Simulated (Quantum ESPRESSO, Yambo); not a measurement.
A series of runs on CdF2 (Fm-3m).

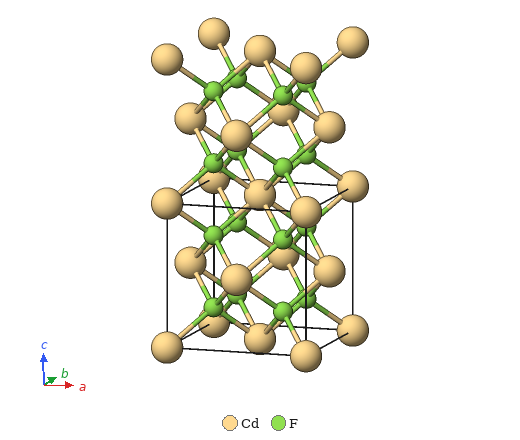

The structure (cadmium orange, fluorine green). 1×1×2 conventional cells are drawn. Some periodic images of atoms are drawn too.

```cif
data_structure
_symmetry_space_group_name_H-M 'P 1'
_symmetry_Int_Tables_number 1
_cell_length_a 3.8099
_cell_length_b 3.8099
_cell_length_c 3.8099
_cell_angle_alpha 60.000
_cell_angle_beta 60.000
_cell_angle_gamma 60.000
_cell_volume 39.10
loop_
_atom_site_label
_atom_site_type_symbol
_atom_site_fract_x
_atom_site_fract_y
_atom_site_fract_z
_atom_site_occupancy
Cd1 Cd 0.00000 0.00000 0.00000 1
F2 F 0.25000 0.25000 0.25000 1
F3 F 0.75000 0.75000 0.75000 1
```

The cell and positions come from the Crystallography Open Database and are kept as given unless a step says otherwise.

G0W0 on PBE (4×4×4 mesh, Godby-Needs plasmon pole) with the bands raised and the other setting held. Program: Yambo 5.3.0.

```
                             run  1000 / bands  G0W0 gap (eV)
478 bands, screening to 210.9 eV         2.092          5.469
347 bands, screening to 210.9 eV         2.882          5.445
231 bands, screening to 210.9 eV         4.329          5.405
 74 bands, screening to 210.9 eV         13.51          5.339
 43 bands, screening to 210.9 eV         23.26          5.562
```

**Question.** Fit the values against 1000 / bands by a straight line and predict the withheld run, 133 bands, screening to 210.9 eV (1000 / bands = 7.519). How good is the prediction?

Least squares: the means are x = 9.214 and y = 5.444 eV; Σ(x − x̄)(y − ȳ) = 1.211 and Σ(x − x̄)² = 330.3, so the slope is 0.003667.

G0W0: 5.410 +0.00367 x eV, with an r.m.s. residual of 0.067 eV. It predicts 5.438 eV; the run gave 5.346 eV, a miss of −0.092 eV, 41 % of the range of the series. The form is too simple for this series: the cheapest rung is not yet where the law holds.

With all rows in place the slope between neighbours lies between -0.0299 and +0.02289, so the series is no line and its intercept is not to be trusted.

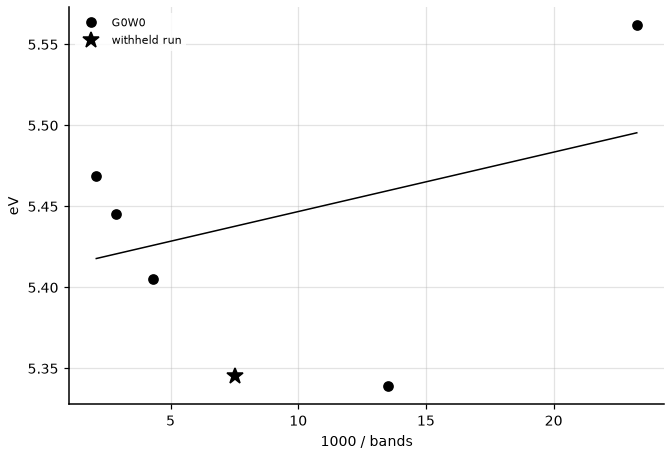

The fit and the withheld run.

Bands and cutoff are coupled, so one setting never gives the basis limit.

Limits: not at the basis limit; d shell near the gap, gap tends to lie low; no spin-orbit coupling; coarse k mesh.

Measured cost of this study's runs, whether or not they are used above (PBE, CdF2, 3 atoms, cutoff 94 Ry), all on 8 MPI ranks of Arm Neoverse V1, shared host:

| program | run | k-mesh | bands | wall time |
| --- | --- | --- | --- | --- |
| Quantum ESPRESSO's pw.x | SCF | 6×6×6 | – | 6.1 s |
| Quantum ESPRESSO's pw.x | states at fixed density | 4×4×4 | 478 | 67 s |

Each time is that of one step. Some steps read the files of earlier runs, which need not all be listed here.

[Paths, hosts, dates, memory and timing lines, banners, echoed tables and standing remarks are left out of the program output.]

[Logs are printed without paths, hosts, clocks, repeated set-up lines and the standing remarks that a program may print on its own settings, such as how far it seeks lower states.]

[Runs of the session that timed out or met a known fault of the program may be left out.]

[Hosts, paths, dates, database ids (printed as entryN), source tags and the programs' standing remarks are cut or masked in the printed files.]

[This study's Quantum ESPRESSO runs used version 7.5.]
